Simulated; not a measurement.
# SrAs2Pt2 (P4/nmm): ballistic conductance

Is SrAs2Pt2 (P4/nmm) a good ballistic conductor along one low-index direction?

Method: plane-wave DFT, LDA, PAW files; ballistic transport by layer matching (Landauer), zero bias.

**1. The starting structure**

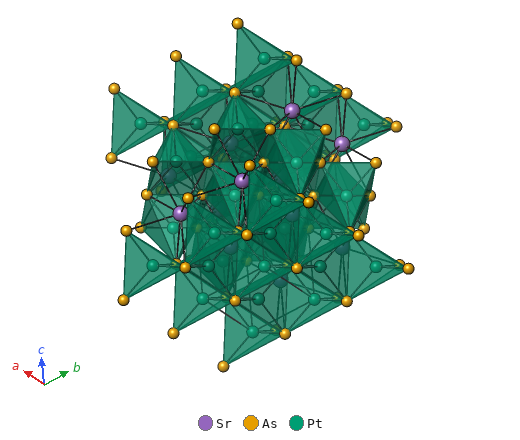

The cell as given, from a free direction (strontium purple, arsenic orange, platinum teal). 2×2×1 cells are drawn. Some periodic images of atoms are drawn too.

**2. Ground state**

A single point of the primitive cell comes first: the pressure and the density of states show where the cell and the Fermi level stand.

File input.yaml:

```yaml
crystal:
  lattice:
    - [4.543221, 0.0, 0.0]
    - [0.0, 4.543221, 0.0]
    - [0.0, 0.0, 9.994435]
  atoms:
    - { symbol: Sr, position: [0.0, 0.5, 0.251879] }
    - { symbol: Sr, position: [0.5, 0.0, 0.748121] }
    - { symbol: As, position: [0.0, 0.5, 0.871535] }
    - { symbol: As, position: [0.5, 0.0, 0.128465] }
    - { symbol: As, position: [0.5, 0.5, 0.5] }
    - { symbol: As, position: [0.0, 0.0, 0.5] }
    - { symbol: Pt, position: [0.5, 0.5, 0.0] }
    - { symbol: Pt, position: [0.0, 0.0, 0.0] }
    - { symbol: Pt, position: [0.0, 0.5, 0.618411] }
    - { symbol: Pt, position: [0.5, 0.0, 0.381589] }
hamiltonian:
  xc: lda
scf:
  occupations: { method: fermi_dirac, width: 0.1 }
kpoints:
  mp_grid: { grid: [9, 9, 4] }
output:
  dos: { projected: false, e_range: [-8, 6], de: 0.05 }
  forces: true
  stress: true
  write_potential: true
  write_density: true
  volumetric_format: npy
  elf: true
```

Command:

```
dft run input.yaml --threads 2 --pin off --max-ram 4096MiB --backend cpu --events-out ev --progress --plain --runs-dir out
```

Numbers of over 12 decimals in the logs are rounded to 6 here.

The log of the run:

```text
Engine: dft, aarch64-unknown-linux-gnu
Pseudopotentials: kind: paw
Pseudopotential: Sr, paw, valence charge 10, recommended cutoff 420 eV (normal), Sr.paw
Pseudopotential: As, paw, valence charge 15, recommended cutoff 420 eV (normal), As.paw
Pseudopotential: Pt, paw, valence charge 18, recommended cutoff 420 eV (normal), Pt.paw
Functional definition: SPW92
  exchange = slater_x
  correlation = pw_c
Crystal: 10 atoms, lattice volume = 206.294 Å³
Basis set: ecut = 420 eV, 4033 PW (Γ)
Bands: 92, of which v1, the nominal top of the filled ones, is band 76 counted from 1 (75 counted from 0)
Symmetry: 16 space group operations
Space group: P4/nmm (ITA 129), of the structure as read, at distance tolerance 5.9e-5 Å
k-points: 45 of 324
Non-local potential: Sr, projectors of the file, l = 0: 3, l = 1: 2, l = 2: 2
Non-local potential: As, projectors of the file, l = 0: 2, l = 1: 2, l = 2: 3, l = 3: 1
Non-local potential: Pt, projectors of the file, l = 0: 3, l = 1: 2, l = 2: 2, l = 3: 1
PAW form: soft (Blöchl's): semilocal exchange-correlation on the pseudo side does not see the compensation charge
PAW frozen core: Sr, regenerated for the run's functional, and the local potential with it (the file was generated under x = pbe(κ = 0.804, μ = 0.219515), c = pbe(β = 0.066725))
PAW frozen core: As, regenerated for the run's functional, and the local potential with it (the file was generated under x = pbe(κ = 0.804, μ = 0.219515), c = pbe(β = 0.066725))
PAW frozen core: Pt, regenerated for the run's functional, and the local potential with it (the file was generated under x = pbe(κ = 0.804, μ = 0.219515), c = pbe(β = 0.066725))
PAW one-centre angular grid: Sr, 110 points (default); XC on 64 Gauss nodes
PAW one-centre angular grid: As, 590 points (default); XC on 64 Gauss nodes
PAW one-centre angular grid: Pt, 590 points (default); XC on 64 Gauss nodes
Initial density: superposition of atomic densities (neutral atoms: chi_scale 0, normalization atom), corrected by the library's trained network
Initial wavefunctions: pseudopotential atomic-orbital guess
Functional: x = slater, c = lda
SCF iter   1: F=—  HF=-74970.983025 eV  |F-HF|=—  |Δ(HF+E_count)|=         —  Δρ=5.40e-3  dr2=3.23e-2  ethr=1.77e-3  ⟨swp⟩=6.7  Hψ=16351  notcnv=0  defer=120
preconditioner: auto → Kerker (q_TF=auto, 2.593 Å⁻¹)  [metal: Δε(μ)=0.038 eV  Ē_g=9.854 eV  σ=0.100 eV  W_gap=0.09  n_scr=56 (ndim 8)  ℏωp=22.5 eV  f_vac=0.001  D(μ)=5.82/eV (n_scr^D=38)]
SCF iter   2: F=—  HF=-74970.985320 eV  |F-HF|=—  |Δ(HF+E_count)|=   2.29e-3  Δρ=3.00e-3  dr2=1.36e-2  ethr=2.13e-5  ⟨swp⟩=2.6  Hψ=7550  notcnv=0  defer=135
SCF iter   3: F=—  HF=-74970.983027 eV  |F-HF|=—  |Δ(HF+E_count)|=   2.29e-3  Δρ=8.11e-4  dr2=4.01e-3  ethr=8.96e-6  ⟨swp⟩=1.2  Hψ=4153  notcnv=0  defer=135
SCF iter   4: F=—  HF=-74970.982503 eV  |F-HF|=—  |Δ(HF+E_count)|=   5.24e-4  Δρ=2.60e-4  dr2=8.26e-4  ethr=2.64e-6  ⟨swp⟩=1.0  Hψ=3948  notcnv=0  defer=135
SCF iter   5: F=—  HF=-74970.982418 eV  |F-HF|=—  |Δ(HF+E_count)|=   8.53e-5  Δρ=1.05e-4  dr2=8.43e-5  ethr=5.43e-7  ⟨swp⟩=2.0  Hψ=5877  notcnv=0  defer=135
SCF iter   6: F=—  HF=-74970.982748 eV  |F-HF|=—  |Δ(HF+E_count)|=   3.30e-4  Δρ=5.34e-5  dr2=1.64e-5  ethr=5.55e-8  ⟨swp⟩=2.0  Hψ=6629  notcnv=0  defer=135
SCF iter   7: F=—  HF=-74970.982746 eV  |F-HF|=—  |Δ(HF+E_count)|=   2.06e-6  Δρ=1.41e-5  dr2=7.49e-7  ethr=1.08e-8  ⟨swp⟩=1.7  Hψ=4333  notcnv=0  defer=135
SCF iter   8: F=-74970.982746 eV  HF=-74970.982746 eV  |F-HF|=5.13e-8  |Δ(HF+E_count)|=   4.45e-8  Δρ=4.18e-6  dr2=7.05e-8  ethr=6.58e-11  ⟨swp⟩=13.3  Hψ=31406  notcnv=0
SCF 1 converged in 8 iterations: F = -74970.982746 eV  dr2 = 7.05e-8
  greatest PAW one-centre occupation: 1.000 electrons in one spin orbital (limit 2), on the Pt atom at site 9 (counted from 0), in its partial waves of l = 0
SCF converged after 8 iterations
Free energy (F): -74970.982746 eV
Harris-Foulkes:  -74970.982746 eV  (|F-HF|=5.13e-8)
Internal energy: -74970.796243 eV  (E = F + TS)
E sigma→0 (E₀):  -74970.889495 eV
Entropy (-TS):   -0.186503 eV (-18.650 meV/atom)
Fermi energy:    13.787396 eV
--- Per-component energies (eV) ---
  E_band       = -2026.924825
  E_kinetic    = 3462.041670
  E_local      = -17116.847699  (includes V_loc(G=0)·N_el)
  E_nonlocal   = -1417.347064
  E_hartree    = 7634.637725
  E_xc         = -1701.774173
  E_vxc        = -1854.664775  (∫ρ·V_xc dr)
  E_paw        = -48925.414406  (= ΣΔE_a)
  E_vpaw       = -369.362016  (= ΣTr[D̂ρ^β])
  E_aug_tail   = 0.000737  (compensation charges beyond the density's cutoff)
  E_ewald      = -16916.837702
  E_core_change = 10.744669  (= ΣΔE_core)
  E_smearing   = -0.186503  (= −TS)
  E_closure    = 0.000000  (closes the sum)
  Σ components = -74970.982746   (vs F -74970.982746, Δ=0.00e0)
--- Forces (eV/Å), atoms counted from 1 ---
  atom   1  Sr    -0.00000000     0.00000000    -0.08061961
  atom   2  Sr    -0.00000000     0.00000000     0.08061961
  atom   3  As     0.00000000     0.00000000     0.17199450
  atom   4  As     0.00000000     0.00000000    -0.17199450
  atom   5  As     0.00000000     0.00000000     0.00000000
  atom   6  As     0.00000000     0.00000000    -0.00000000
  atom   7  Pt     0.00000000     0.00000000    -0.00000000
  atom   8  Pt     0.00000000     0.00000000    -0.00000000
  atom   9  Pt     0.00000000     0.00000000    -0.11502594
  atom  10  Pt     0.00000000     0.00000000     0.11502594
  max |Σ_I F_I| component: 6.94e-17 eV/Å
--- Stress (GPa, compression-positive) ---
       -8.054792       0.000000       0.000000
        0.000000      -8.054792       0.000000
        0.000000       0.000000      -7.566707
  P = ⅓ Tr σ = -7.8921 GPa (-78.921 kbar)
--- Band table (eV; the first three rows and the last of 45) ---
  k-point 0: bands = [... 72 lower, 12.8125, 12.8125, 14.2491, 14.6930, 14.6930, 14.8567, 15.0637, 15.5418, ... 12 higher]
  k-point 1: bands = [... 72 lower, 12.6438, 12.7772, 13.9810, 14.8182, 14.9729, 14.9729, 15.2079, 15.4666, ... 12 higher]
  k-point 2: bands = [... 72 lower, 12.7772, 13.1304, 13.3507, 14.7954, 15.4083, 15.4097, 15.4097, 15.4230, ... 12 higher]
  k-point 44: bands = [... 72 lower, 11.9204, 12.1100, 12.7961, 12.8376, 12.9768, 13.0425, 16.5779, 16.6545, ... 12 higher]
```

The job ended after 29 s (2 threads of Arm Neoverse V2, shared host; peak memory 0.86 GiB).

Numbers from this step:

- free energy: -74970.9827 eV
- energy at zero smearing: -74970.8895 eV
- Fermi energy: 13.79 eV
- pressure: -7.892 GPa

The density of states has structure finer than the step of the table below, so its rows give means over 0.5 eV, whole bins alone (the curve runs from -8 to 3.1 eV). Peaks (eV: height): -5.85: 9.75, -4.95: 13.7, -4.65: 16.0, -3.45: 21.2, -3.25: 22.3, -3.00: 22.7, -2.70: 19.5.

Cut short of the highest computed levels, where the bands run out. The density of states by energy, zero at the Fermi level; means over each step:

```csv
energy (eV),density of states (states/eV a cell)
-7.5,0
-7.0,0.259
-6.5,2.56
-6.0,6.72
-5.5,6.76
-5.0,8.26
-4.5,13.8
-4.0,7.14
-3.5,11.5
-3.0,16.0
-2.5,12.3
-2.0,6.84
-1.5,4.88
-1.0,5.90
-0.5,6.06
0.0,5.80
0.5,2.73
1.0,3.76
1.5,2.91
2.0,4.87
2.5,4.73
```

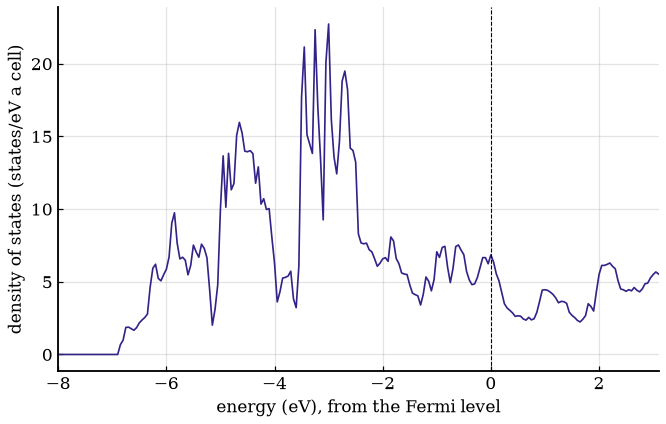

Density of states, plotted against energy.

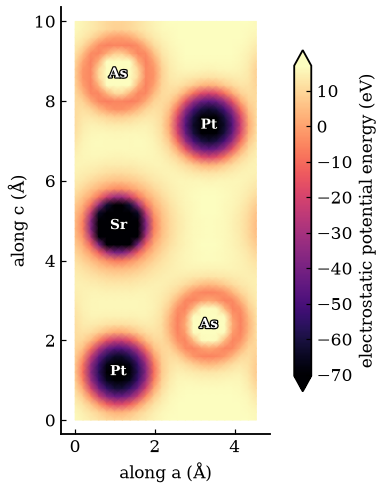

Electrostatic potential energy in the ac plane at fractional y = 0.000, with atoms of Sr and As and Pt within 0.2 Å of it. With pseudopotentials it is smooth inside the atoms' cores, unlike the true potential. The map starts off the cell's origin, so that atoms lie inside it.

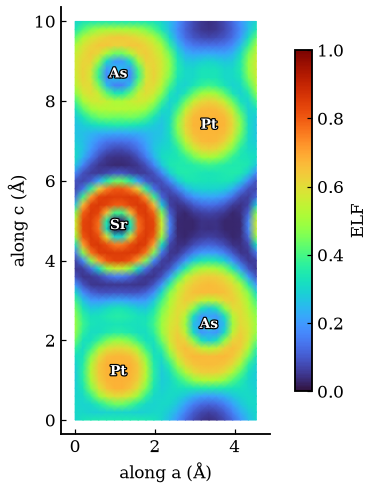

ELF in the ac plane at fractional y = 0.000, with atoms of Sr and As and Pt within 0.2 Å of it. It is the smooth field of the valence electrons, not physical close to the nuclei. The map starts off the cell's origin, so that atoms lie inside it.

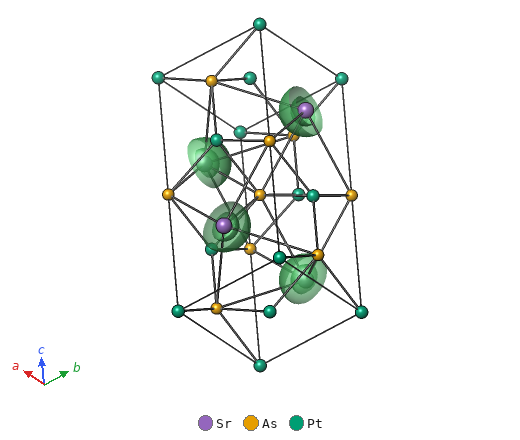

Surface of ELF = 0.79.

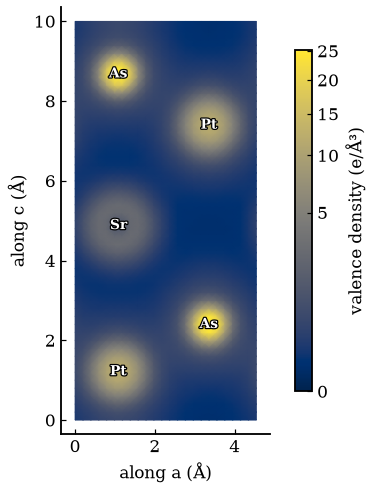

Valence density in the ac plane at fractional y = 0.000, with atoms of Sr and As and Pt within 0.2 Å of it. It is the smooth field of the valence electrons, not physical close to the nuclei. The map starts off the cell's origin, so that atoms lie inside it. The colour scale is stretched toward low values.

The pressure of -7.9 GPa shows that this functional would shrink the cell, by an amount that the stiffness sets; the lattice is kept as given.

**3. Current along the normal of (001)**

System of this step: SrAs2Pt2. It takes space group P4/nmm (No. 129, tetragonal). Conventional cell: a = 4.543 Å, b = 4.543 Å, c = 9.994 Å, α = 90.00°, β = 90.00°, γ = 90.00°. Nearest to Pt lie 4 As at 2.61 Å and 4 Pt at 3.21 Å and 4 Sr at 3.39 Å. As has 5 Pt at 2.53 to 2.61 Å and 5 Sr at 3.44 to 3.80 Å nearest. Nearest to Sr lie 9 As at 3.36 to 3.80 Å and 9 Pt at 3.39 to 3.66 Å. Nearest to Pt lie 5 As at 2.53 to 2.56 Å and 5 Sr at 3.46 to 3.66 Å. Nearest to As lie 4 Pt at 2.56 Å and 4 As at 3.21 Å and 4 Sr at 3.36 Å. built on the (0 0 1) plane. Farther neighbours are not listed.

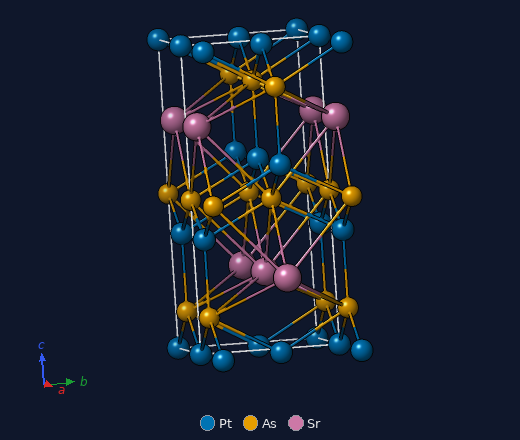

The cell of this step (platinum blue, arsenic orange, strontium pink). 2×1×1 cells are drawn. Some periodic images of atoms are drawn too.

File input.yaml:

```yaml
crystal:
  lattice:
    - [4.543221, 0.0, 0.0]
    - [0.0, 4.543221, 0.0]
    - [0.0, 0.0, 9.994435]
  atoms:
    - { symbol: Pt, position: [0.0, 0.0, 0.0] }
    - { symbol: Pt, position: [0.5, 0.5, 0.0] }
    - { symbol: As, position: [0.5, 0.0, 0.128465] }
    - { symbol: Sr, position: [0.0, 0.5, 0.251879] }
    - { symbol: Pt, position: [0.5, 0.0, 0.381589] }
    - { symbol: As, position: [0.0, 0.0, 0.5] }
    - { symbol: As, position: [0.5, 0.5, 0.5] }
    - { symbol: Pt, position: [0.0, 0.5, 0.618411] }
    - { symbol: Sr, position: [0.5, 0.0, 0.748121] }
    - { symbol: As, position: [0.0, 0.5, 0.871535] }
hamiltonian:
  xc: lda
scf:
  occupations: { method: fermi_dirac, width: 0.1 }
kpoints:
  mp_grid: { grid: [9, 9, 4] }
output:
  transmission:
    leads: [[0, 0]]
    kmesh: [16, 16]
    e_range: [-0.27, 0.27]
    de: 0.036
```

The log of the run:

```text
[...]
Crystal: 10 atoms, lattice volume = 206.294 Å³
Basis set: ecut = 420 eV, 4033 PW (Γ)
Bands: 92, of which v1, the nominal top of the filled ones, is band 76 counted from 1 (75 counted from 0)
Symmetry: 16 space group operations
[...]
k-points: 45 of 324
[...]
SCF iter   1: F=—  HF=-74970.983048 eV  |F-HF|=—  |Δ(HF+E_count)|=         —  Δρ=5.40e-3  dr2=3.24e-2  ethr=1.77e-3  ⟨swp⟩=6.8  Hψ=16394  notcnv=0  defer=115
[...]
SCF iter   8: F=-74970.982746 eV  HF=-74970.982746 eV  |F-HF|=5.15e-8  |Δ(HF+E_count)|=   4.70e-8  Δρ=4.06e-6  dr2=6.90e-8  ethr=6.58e-11  ⟨swp⟩=7.6  Hψ=14249  notcnv=0
SCF 1 converged in 8 iterations: F = -74970.982746 eV  dr2 = 6.90e-8
[...]
transmission: 105 of 945 steps passed
transmission: 189 of 945 steps passed
[...]
transmission: 945 of 945 steps passed
SCF converged after 8 iterations
Free energy (F): -74970.982746 eV
[...]
Internal energy: -74970.796243 eV  (E = F + TS)
E sigma→0 (E₀):  -74970.889495 eV
Entropy (-TS):   -0.186503 eV (-18.650 meV/atom)
Fermi energy:    13.787397 eV
[...]
--- Band table (eV; the first three rows and the last of 45) ---
  k-point 0: bands = [... 72 lower, 12.8125, 12.8125, 14.2491, 14.6930, 14.6930, 14.8567, 15.0637, 15.5418, ... 12 higher]
  k-point 1: bands = [... 72 lower, 12.6438, 12.7772, 13.9810, 14.8182, 14.9729, 14.9729, 15.2079, 15.4666, ... 12 higher]
  k-point 2: bands = [... 72 lower, 12.7772, 13.1304, 13.3507, 14.7954, 15.4083, 15.4097, 15.4097, 15.4230, ... 12 higher]
  k-point 44: bands = [... 72 lower, 11.9204, 12.1100, 12.7961, 12.8376, 12.9768, 13.0425, 16.5779, 16.6545, ... 12 higher]
--- Transmission ---
  basis      : 177 plane waves across, 21 finite elements along
  points     : 45, standing for a mesh of 16 x 16
  filling    : by the input's occupations and mesh, since the crystals that have channels conduct as metals do. If one of these is a semiconductor, that mesh has misplaced its level
  energies   : 16 from -0.270000 to 0.270000 eV about the Fermi level, 0.036000 eV apart; the leads are filled to 0.000000 eV, and channels, transmission and decay are at 0.018000 eV
  crystal 0  : Sr2As4Pt4, at the sites [0, 0], period 9.9944 Å: whole cells are its period
    offset         : up to 0.0000 Å between an atom of the period and one for which it stands
    filled         : 19.5 meV over the level at which it is neutral
    channels       : 6.914062e-1 a spin
    conductance    : 2.4223e14 S/m² at 300 K; may be off by some 0.1 % by where its bands' edges are placed, 24.9 % from the k-mesh, 2.0 % from the distance to neutral
    slowest decay  : 0.0133 /Å at (0.3750, 0.1250)
```

It took 16 min on 2 threads; peak memory 0.85 GiB.

This step gave:

```
cell area                                  : 20.64 Å²
ballistic conductance of the lead          : 2.42e14 S/m²
estimated errors of the lead's conductance : 0.1, 24.9, 2 % (band edges, k-mesh, distance from neutral)
lead conductance per cell                  : 0.6453 G₀
```

Per spin. Table of open channels, zone mean, lead by energy, zero at the Fermi level:

```csv
energy (eV),"open channels, zone mean, lead"
-0.270,0.535
-0.234,0.426
-0.198,0.551
-0.162,0.551
-0.126,0.566
-0.090,0.707
-0.054,0.723
-0.018,0.707
0.018,0.691
0.054,0.504
0.090,0.488
0.126,0.504
0.162,0.566
0.198,0.488
0.234,0.363
0.270,0.395
```

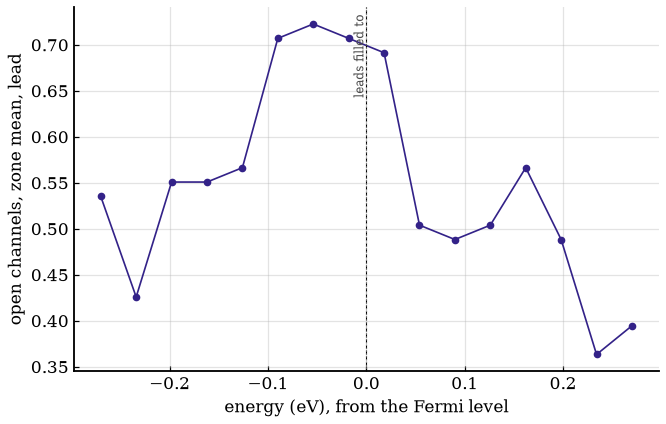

Open channels, zone mean, lead, plotted against energy.

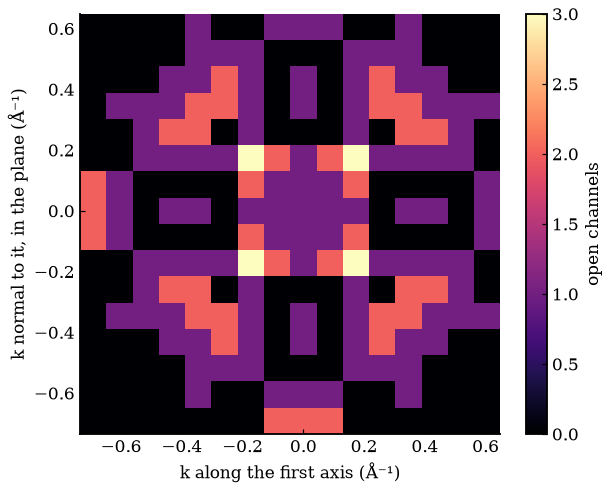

Open channels over k1 and k2. At -0.0180 eV from the Fermi level (the log's summary may quote the solved energy on the other side of it).

[end of part 1 of 2]

[Logs are printed without paths, hosts, clocks, repeated set-up lines and the standing remarks that a program may print on its own settings, such as how far it seeks lower states.]

[Hosts, paths, dates, database ids (printed as entryN), source tags and the programs' standing remarks are cut or masked in the printed files.]
